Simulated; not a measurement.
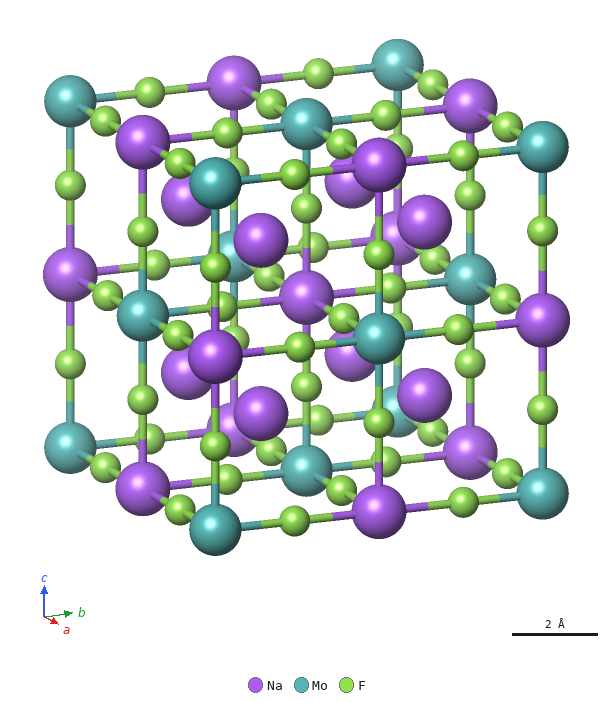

**Figure 1.** The input geometry (ball-and-stick view of the cell 4 times as large as that of the calculation, set on its symmetry axes, seen slightly off an axis). An atom can appear more than once, as a periodic image.

# Single-point calculation of Na3MoF6

The run: single-point calculation of Na3MoF6 (Fm-3m, 10 atoms in the cell). Method and program: DFT PBE, scalar-relativistic, plane waves, PAW, spin-polarised.

The structure derives from a Materials Project entry. Figures and captions count atoms from 1; the log counts them from 0 in places.

Input
```yaml
crystal:
  lattice:
    - [0.0, 4.2490661705, 4.2490661705]
    - [4.2490661705, 0.0, 4.2490661705]
    - [4.2490661705, 4.2490661705, 0.0]
  atoms:
    - { symbol: Na, position: [0.25, 0.25, 0.25] }
    - { symbol: Na, position: [0.75, 0.75, 0.75] }
    - { symbol: Na, position: [0.5, 0.5, 0.5] }
    - { symbol: Mo, position: [0.0, 0.0, 0.0], spin: 1.72 }
    - { symbol: F, position: [0.242314, 0.242314, 0.757686], spin: 0.03 }
    - { symbol: F, position: [0.242314, 0.757686, 0.757686], spin: 0.03 }
    - { symbol: F, position: [0.757686, 0.757686, 0.242314], spin: 0.03 }
    - { symbol: F, position: [0.242314, 0.757686, 0.242314], spin: 0.03 }
    - { symbol: F, position: [0.757686, 0.242314, 0.757686], spin: 0.03 }
    - { symbol: F, position: [0.757686, 0.242314, 0.242314], spin: 0.03 }
magnetization:
  spin_polarized: true
basis:
  ecutwfc: 420
  fft_grid_basis: typed
kpoints:
  mp_grid: { grid: [6, 6, 6] }
hamiltonian:
  xc: pbe
  pseudopotentials: { kind: paw }
scf:
  occupations: { method: gaussian, width: 0.05 }
output:
  forces: true
  stress: true
  eigenvalues: true
  bader: true
  write_density: true
  volumetric_format: npy
  populations: true
```

Hardware: 2 threads of Intel Xeon @ 2.70GHz, 189 GiB of memory available, shared host.

Launched with:
```bash
dft run input.yaml --threads 2 --pin off --max-ram 4096MiB --backend cpu --events-out ev --progress --plain --runs-dir out
```

The program's output
```
Engine: dft, x86_64-unknown-linux-gnu
Pseudopotentials: kind: paw
Pseudopotential: Na, paw, valence charge 9, recommended cutoff 420 eV (normal), Na.paw
Pseudopotential: Mo, paw, valence charge 14, recommended cutoff 420 eV (normal), Mo.paw
Pseudopotential: F, paw, valence charge 7, recommended cutoff 420 eV (normal), F.paw
Functional definition: PBE
  parameter kappa = 0.804
  parameter beta = 0.06672455060314922
  exchange = pbe_x(kappa = kappa, mu = beta*pi^2/3)
  correlation = pbe_c(beta = beta)
Crystal: 10 atoms, lattice volume = 153.430 Å³
Basis set: ecut = 420 eV, 2975 PW (Γ), exchange–correlation on 90×90×90 points (8 copies of the dense FFT grid, shifted against one another)
Bands: 53, of which v1, the nominal top of the filled ones, is band 42 counted from 1 (41 counted from 0)
Symmetry: 48 space group operations
Space group: Fm-3m (ITA 225), of the structure as read, at distance tolerance 5.4e-5 Å
Magnetic group: BNS 225.116 (UNI 1618), of the structure as read, at distance tolerance 5.4e-5 Å
k-points: 16 of 216
Non-local potential: Na, projectors of the file, l = 0: 3, l = 1: 2, l = 2: 1
Non-local potential: Mo, projectors of the file, l = 0: 3, l = 1: 2, l = 2: 2, l = 3: 1
Non-local potential: F, projectors of the file, l = 0: 2, l = 1: 2, l = 2: 1
PAW form: soft (Blöchl's): semilocal exchange-correlation on the pseudo side does not see the compensation charge
PAW one-centre angular grid: Na, 110 points (default); XC on 64 Gauss nodes
PAW one-centre angular grid: Mo, 590 points (default); XC on 64 Gauss nodes
PAW one-centre angular grid: F, 110 points (default); XC on 64 Gauss nodes
Initial density: superposition of atomic densities (chi_scale 0.1, normalization cell, long waves kept (reshape's long-wave potential 0.04 eV rms))
Starting moments: Σ|m| = 1.9 μB on 7 of 10 sites
Initial wavefunctions: pseudopotential atomic-orbital guess
Functional: x = pbe(κ = 0.804, μ = 0.2195149727645171), c = pbe(β = 0.06672455060314922)
SCF iter   1: F=—  HF=-14281.315330 eV  |F-HF|=—  |Δ(HF+E_count)|=         —  Δρ=7.73e-2 (↑7.73e-2 ↓7.13e-2)  dr2=2.36e1  dr2_m=6.65e-1  M=2.861 μB ∫|m|=2.922 μB  β_m=0.30  ethr=3.10e-3  ⟨swp⟩=5.9  Hψ=5896  notcnv=0  defer=8
Mixer restart at iter 1: flushing history
preconditioner: auto → Kerker (q_TF=auto, 2.463 Å⁻¹)  [metal: Δε(μ)=0.044 eV  Ē_g=8.244 eV  σ=0.050 eV  W_gap=0.47  n_scr=50 (ndim 8)  ℏωp=18.7 eV  f_vac=0.023  D(μ)=3.71/eV (n_scr^D=26)]
spin=Collinear: Kerker preconditioning applied to the charge; magnetization (m = ρ↑ − ρ↓) channel mixes plain (no charge-response kernel on spin).
SCF iter   2: F=—  HF=-14273.779031 eV  |F-HF|=—  |Δ(HF+E_count)|=    7.54e0  Δρ=4.30e-2 (↑4.30e-2 ↓3.73e-2)  dr2=8.03e0  dr2_m=3.56e-1  M=2.912 μB ∫|m|=2.975 μB  β_m=0.46  ethr=3.10e-3  ⟨swp⟩=2.6  Hψ=3307  notcnv=0  defer=190
SCF iter   3: F=—  HF=-14272.708538 eV  |F-HF|=—  |Δ(HF+E_count)|=    1.07e0  Δρ=1.68e-2 (↑1.68e-2 ↓1.51e-2)  dr2=1.70e0  dr2_m=6.56e-2  M=2.991 μB ∫|m|=3.064 μB  β_m=0.73  ethr=3.10e-3  ⟨swp⟩=3.0  Hψ=3432  notcnv=0  defer=190
SCF iter   4: F=—  HF=-14273.596079 eV  |F-HF|=—  |Δ(HF+E_count)|=   8.88e-1  Δρ=4.63e-3 (↑4.63e-3 ↓4.04e-3)  dr2=2.96e-1  dr2_m=1.02e-3  M=3.000 μB ∫|m|=3.085 μB  β_m=0.87  ethr=2.05e-3  ⟨swp⟩=2.5  Hψ=2770  notcnv=0  defer=187
SCF iter   5: F=—  HF=-14273.511040 eV  |F-HF|=—  |Δ(HF+E_count)|=   8.50e-2  Δρ=2.47e-3 (↑2.47e-3 ↓2.25e-3)  dr2=3.95e-2  dr2_m=1.96e-4  M=3.000 μB ∫|m|=3.085 μB  β_m=0.87  ethr=3.56e-4  ⟨swp⟩=2.6  Hψ=3167  notcnv=0  defer=184
preconditioner: auto → Resta (q_TF=auto, 2.463 Å⁻¹)  ε∞=2.8  [insulator: Δε(μ)=0.847 eV  Ē_g=18.789 eV  σ=0.050 eV  W_gap=1.00  n_scr=50 (ndim 8)  ℏωp=24.9 eV  f_vac=0.240  D(μ)=0.00/eV (n_scr^D=0)  ε∞_Penn≈2.8]
spin=Collinear: Resta preconditioning applied to the charge; magnetization (m = ρ↑ − ρ↓) channel mixes plain (no charge-response kernel on spin).
SCF iter   6: F=—  HF=-14273.528585 eV  |F-HF|=—  |Δ(HF+E_count)|=   1.75e-2  Δρ=7.67e-4 (↑7.67e-4 ↓6.86e-4)  dr2=3.96e-3  dr2_m=5.58e-5  M=3.000 μB ∫|m|=3.085 μB  β_m=0.94  ethr=4.75e-5  ⟨swp⟩=2.1  Hψ=3155  notcnv=0  defer=184
SCF iter   7: F=—  HF=-14273.531477 eV  |F-HF|=—  |Δ(HF+E_count)|=   2.89e-3  Δρ=3.34e-4 (↑3.25e-4 ↓3.34e-4)  dr2=4.37e-4  dr2_m=2.31e-5  M=3.000 μB ∫|m|=3.086 μB  β_m=0.97  ethr=4.77e-6  ⟨swp⟩=2.0  Hψ=2995  notcnv=0  defer=184
SCF iter   8: F=—  HF=-14273.531543 eV  |F-HF|=—  |Δ(HF+E_count)|=   6.68e-5  Δρ=1.39e-4 (↑1.25e-4 ↓1.39e-4)  dr2=6.27e-5  dr2_m=6.23e-7  M=3.000 μB ∫|m|=3.086 μB  β_m=0.90  ethr=5.26e-7  ⟨swp⟩=2.1  Hψ=2720  notcnv=0  defer=184
SCF iter   9: F=—  HF=-14273.531447 eV  |F-HF|=—  |Δ(HF+E_count)|=   9.61e-5  Δρ=3.96e-5 (↑3.21e-5 ↓3.96e-5)  dr2=7.02e-6  dr2_m=5.97e-8  M=3.000 μB ∫|m|=3.086 μB  β_m=0.95  ethr=7.55e-8  ⟨swp⟩=2.1  Hψ=2378  notcnv=0  defer=184
SCF iter  10: F=—  HF=-14273.531448 eV  |F-HF|=—  |Δ(HF+E_count)|=   1.17e-6  Δρ=9.16e-6 (↑9.16e-6 ↓8.93e-6)  dr2=2.67e-7  dr2_m=3.79e-9  M=3.000 μB ∫|m|=3.086 μB  β_m=0.86  ethr=8.46e-9  ⟨swp⟩=2.0  Hψ=2928  notcnv=0  defer=184
SCF iter  11: F=-14273.531448 eV  HF=-14273.531448 eV  |F-HF|=1.40e-8  |Δ(HF+E_count)|=   8.57e-8  Δρ=2.49e-6 (↑2.49e-6 ↓2.44e-6)  dr2=3.89e-8  dr2_m=4.58e-10  M=3.000 μB ∫|m|=3.086 μB  ethr=1.20e-10  ⟨swp⟩=10.0  Hψ=8120  notcnv=0
SCF 1 converged in 11 iterations: F = -14273.531448 eV  dr2 = 3.89e-8
  greatest PAW one-centre occupation: 0.999 electrons in one spin orbital (limit 2), on the Na atom at site 2 (counted from 0), in its partial waves of l = 0
```

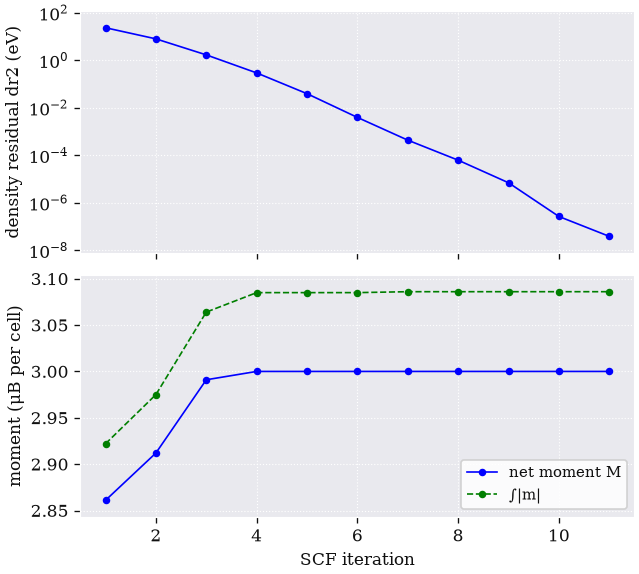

**Figure 2.** Convergence of the self-consistent field: density residual dr2 and magnetic moment against the SCF iteration. The residual falls at every step. The net moment goes from 2.9 to 3.0 μB per cell.

```
SCF converged after 11 iterations
Magnetization: 3.0000 μB (43.0000 up, 40.0000 down)
Absolute magnetization: 3.0938 μB (∫|ρ↑−ρ↓|, with the PAW one-centre terms)
Spin contamination: 0.0063 ħ² per cell (⟨S²⟩ above its minimum at these occupations)
Per-site moments (μB) at R_I (Å): [(0.00013588081439994687, 1.2396670224604338), (0.00013588081439969973, 1.2396670224604334), (-0.0005554748145933176, 0.9033130137994568), (1.6751728143854678, 0.849426781531793), (0.04418728523057578, 0.849426781531793), (0.04418728523057549, 0.8494267815317932), (0.044187285230575496, 0.8494267815317932), (0.04418728523057565, 0.849426781531793), (0.044187285230575614, 0.8494267815317932), (0.04418728523057564, 0.849426781531793)]
Free energy (F): -14273.531448 eV
Harris-Foulkes:  -14273.531448 eV  (|F-HF|=1.40e-8)
Internal energy: -14273.531448 eV  (E = F + TS)
E sigma→0 (E₀):  -14273.531448 eV
Fermi energy:    5.719290 eV
--- Per-component energies (eV) ---
  E_band       = -1143.671464
  E_kinetic    = 2041.637971
  E_local      = -9079.028010  (includes V_loc(G=0)·N_el)
  E_nonlocal   = 931.364803
  E_hartree    = 3307.649449
  E_xc         = -779.351831
  E_vxc        = -992.663033  (∫ρ·V_xc dr)
  E_paw        = -5194.522421  (= ΣΔE_a)
  E_vpaw       = -660.282458  (= ΣTr[D̂ρ^β])
  E_aug_tail   = 0.012161  (compensation charges beyond the density's cutoff)
  E_ewald      = -5501.293570
  E_smearing   = -0.000000  (= −TS)
  E_closure    = -0.000000  (closes the sum)
  Σ components = -14273.531448   (vs F -14273.531448, Δ=0.00e0)
--- Forces (eV/Å), atoms counted from 1 ---
  atom   1  Na    -0.00000000    -0.00000000     0.00000000
  atom   2  Na     0.00000000     0.00000000    -0.00000000
  atom   3  Na     0.00000000    -0.00000000     0.00000000
  atom   4  Mo    -0.00000000     0.00000000     0.00000000
  atom   5  F      0.00000000    -0.00000000    -0.18972728
  atom   6  F      0.18972728    -0.00000000     0.00000000
  atom   7  F      0.00000000    -0.00000000     0.18972728
  atom   8  F     -0.00000000    -0.18972728    -0.00000000
  atom   9  F      0.00000000     0.18972728    -0.00000000
  atom  10  F     -0.18972728    -0.00000000    -0.00000000
  max |Σ_I F_I| component: 8.45e-17 eV/Å
--- Stress (GPa, compression-positive) ---
       -0.585608       0.000000      -0.000000
        0.000000      -0.585608      -0.000000
       -0.000000       0.000000      -0.585608
  P = ⅓ Tr σ = -0.5856 GPa (-5.856 kbar)
--- Band table (eV; the first three rows and the last of 32) ---
  k-point 0 ↑: bands = ["-56.8409", "-48.0749", "-48.0747", "-45.4914", "-31.1075", "-31.1075", "-31.1075", "-19.9788", "-19.9788", "-19.9788", "-19.9755", "-19.9755", "-19.9755", "-18.9932", "-18.7224", "-18.7224", "-18.6958", "-18.6958", "-18.6958", "-17.2657", "-17.2657", "-17.2657", "-1.9148", "-1.5225", "-1.5225", "-1.4211", "-1.4211", "-1.4211", "-0.8272", "-0.8272", "-0.8272", "0.1796", "0.1796", "0.1796", "0.3140", "0.3140", "0.3140", "0.6634", "0.6634", "0.6634", "5.0721", "5.0721", "5.0721", "6.1914", "8.6180", "8.6180", "9.9513", "12.5612", "12.5612", "12.5612", "13.1928", "13.1928", "13.1928"]
  k-point 1 ↑: bands = ["-56.8409", "-48.0749", "-48.0747", "-45.4914", "-31.1076", "-31.1076", "-31.1076", "-19.9798", "-19.9789", "-19.9789", "-19.9774", "-19.9761", "-19.9761", "-18.9985", "-18.8002", "-18.8002", "-18.6786", "-18.6107", "-18.6107", "-17.2758", "-17.2723", "-17.2723", "-1.8340", "-1.5647", "-1.5647", "-1.3956", "-1.3605", "-1.3605", "-0.8654", "-0.7399", "-0.7399", "0.1093", "0.1093", "0.1502", "0.2076", "0.2948", "0.2948", "0.6114", "0.6114", "0.6327", "5.0849", "5.0975", "5.0975", "6.4716", "8.5918", "8.5918", "9.9007", "11.8020", "12.2915", "12.2915", "13.1202", "13.1202", "13.7874"]
  k-point 2 ↑: bands = ["-56.8409", "-48.0749", "-48.0747", "-45.4914", "-31.1077", "-31.1075", "-31.1075", "-19.9825", "-19.9805", "-19.9789", "-19.9789", "-19.9773", "-19.9773", "-19.0072", "-18.8618", "-18.8618", "-18.6456", "-18.5340", "-18.5340", "-17.2966", "-17.2859", "-17.2859", "-1.6540", "-1.6338", "-1.6338", "-1.2941", "-1.2054", "-1.2054", "-0.9563", "-0.5838", "-0.5838", "-0.2173", "-0.0664", "-0.0664", "0.2805", "0.2862", "0.2862", "0.4837", "0.4837", "0.5545", "5.1050", "5.1468", "5.1468", "7.2166", "8.5416", "8.5416", "9.2990", "11.6816", "12.0964", "12.0964", "12.6127", "12.6127", "13.0641"]
  k-point 15 ↓: bands = ["-55.1169", "-48.0748", "-48.0748", "-45.4922", "-29.2297", "-29.2296", "-29.2296", "-19.9897", "-19.9853", "-19.9817", "-19.9775", "-19.9753", "-19.9750", "-18.8578", "-18.7293", "-18.7036", "-18.6154", "-18.6103", "-18.4636", "-17.2817", "-17.2542", "-17.2541", "-1.8278", "-1.4068", "-1.2047", "-1.0877", "-0.8001", "-0.5051", "-0.4987", "-0.4823", "-0.3826", "-0.1494", "-0.0763", "0.0211", "0.1372", "0.2328", "0.2532", "0.2769", "0.4663", "0.6860", "7.4113", "7.4616", "7.4868", "8.8098", "8.8801", "9.3926", "9.5428", "10.0746", "10.7235", "11.9136", "13.3891", "14.1894", "14.4263"]
--- Löwdin populations: 10 sites ---
  site symbol       q [e]    m [muB]
     0     Na      8.1765     0.0072
     1     Na      8.1765     0.0072
     2     Na      8.2130    -0.0009
     3     Mo     12.6047     2.6576
     4      F      7.5936     0.0462
     5      F      7.5936     0.0462
     6      F      7.5936     0.0462
     7      F      7.5936     0.0462
     8      F      7.5936     0.0462
     9      F      7.5936     0.0462
  spilling = 0.003224 (of n_electrons = 83.000000)
--- Bader charges: 10 sites ---
  site symbol  charge [e]  shift [e]    m [muB]
     0     Na      0.9372     0.0000     0.0002
     1     Na      0.9372     0.0000     0.0002
     2     Na      0.8900     0.0005    -0.0003
     3     Mo      1.9833     0.0008     2.5520
     4      F     -0.7913     0.0000     0.0747
     5      F     -0.7913     0.0000     0.0747
     6      F     -0.7913     0.0000     0.0747
     7      F     -0.7913     0.0000     0.0747
     8      F     -0.7913     0.0000     0.0747
     9      F     -0.7913     0.0000     0.0747
  estimated error of the sums over rays = 1.2e-4 e
```

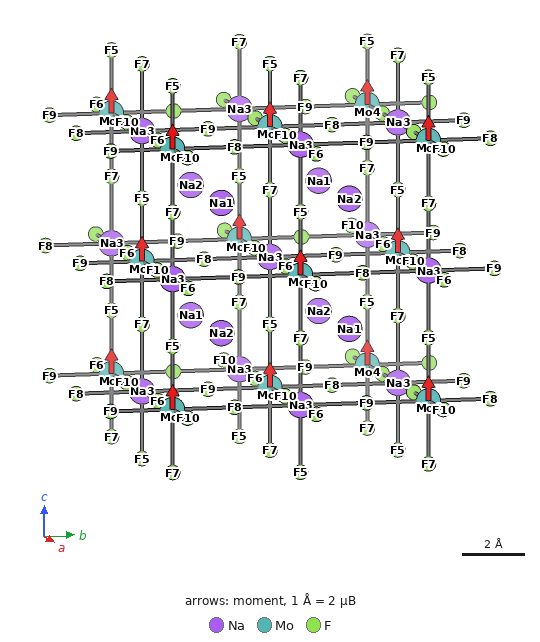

**Figure 3.** Magnetic moments of the sites as red arrows (ball-and-stick view of the cell 4 times as large as that of the calculation, set on its symmetry axes, seen slightly off an axis; bonded neighbours outside the cell are drawn too; atoms are numbered from 1 in the order of the input); small moments hardly show. The run is collinear, so the axis drawn is arbitrary. Site moments: Mo4 (1.68 μB). They are counted near the atoms and needn't add up to the moment of the cell.

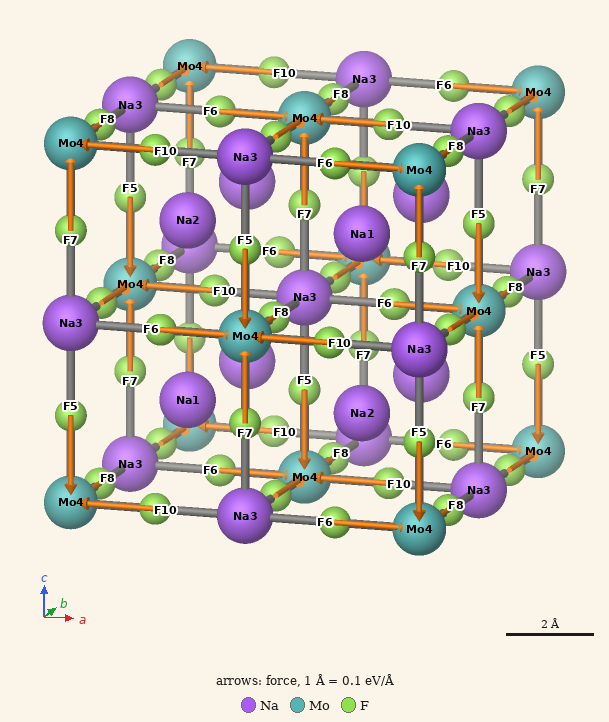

**Figure 4.** Forces on the atoms as orange arrows (ball-and-stick view of the cell 4 times as large as that of the calculation, set on its symmetry axes, seen slightly off an axis; atoms are numbered from 1 in the order of the input). The largest act on all 6 F atoms (0.19 eV/Å). The geometry is not a stationary point of this energy.

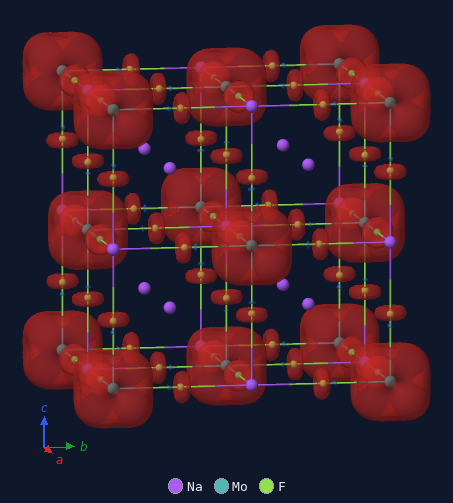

**Figure 5.** Isosurfaces of the spin density (up minus down) at +0.06 (red) and −0.06 e/Å³ (blue), seen slightly off an axis. Sticks mark near contacts. The outline is the cell set on symmetry axes. The cell of the calculation (10 atoms) carries 3.0 μB net. The fields are those of the smooth PAW valence density.

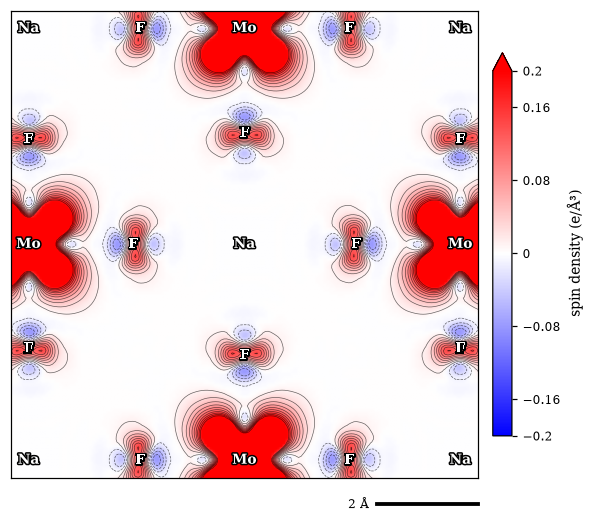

**Figure 6.** Spin density (up minus down) on the (010) plane of the conventional cell. Atoms in the plane: Na, Mo and F. The cell of the calculation (10 atoms) carries 3.0 μB net.

Key numbers

```json
{"quantity": "outcome", "value": "converged"}
{"quantity": "space group (tolerance 0.01 Å)", "value": "Fm-3m (225)"}
{"quantity": "electrons treated", "value": "83"}
{"quantity": "free energy", "value": "−14273.5314 eV"}
{"quantity": "Fermi energy", "value": "5.719 eV"}
{"quantity": "gap on the k-point mesh", "value": "0.95 eV"}
{"quantity": "net moment of the cell", "value": "3.00 μB"}
{"quantity": "integrated absolute moment", "value": "3.09 μB"}
{"quantity": "pressure", "value": "−0.59 GPa"}
{"quantity": "largest force (length of the vector)", "value": "0.190 eV/Å"}
{"quantity": "wall time", "value": "41 s (CPU time 80 s)"}
{"quantity": "peak memory", "value": "0.59 GiB"}
```
